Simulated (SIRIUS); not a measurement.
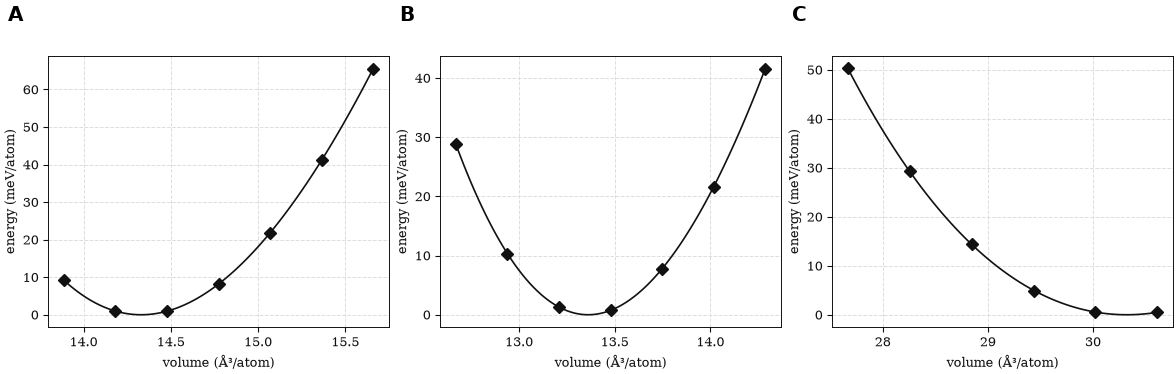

Each panel shows the energy against volume for one of these solids: AlPt, Pm-3m (No. 221); Bi₂TeSe₂, R-3m (No. 166); Si₂W, I4/mmm (No. 139).

Method: all-electron LAPW DFT, no spin polarisation; energies at scaled volumes of the given cell, shape and fractions fixed, counted from the fit's minimum, third-order Birch-Murnaghan fit (SIRIUS 7.12.0). Level: PBEsol.

Question: Which panel belongs to which solid?

Answer: A is AlPt (energy from 0.90 meV/atom to 65.59 meV/atom, V0 14.33 Å³/atom, B0 203 GPa); B is Si₂W (energy from 0.74 meV/atom to 41.60 meV/atom, V0 13.36 Å³/atom, B0 234 GPa); C is Bi₂TeSe₂ (energy from 0.48 meV/atom to 50.28 meV/atom, V0 30.32 Å³/atom, B0 58.2 GPa).

For AlPt, limits of the calculation: spin-orbit coupling left out, heavy elements.

For Bi₂TeSe₂, limits of the calculation: spin-orbit coupling left out, heavy elements; shape and atomic fractions are frozen while scaling, which makes layered, chain and framework solids too stiff.

For Si₂W, limits of the calculation: shape and atomic fractions are frozen while scaling, which makes layered, chain and framework solids too stiff.

Timing: 3 timed runs behind this (PBEsol equation of state; inputs of 2 to 5 atoms) needed 6.4 to 55 min of wall time each, on 1 to 2 threads of Arm Neoverse V2 or Intel Xeon at 2.5 GHz (Skylake/Cascade Lake). The hosts were shared with other jobs.
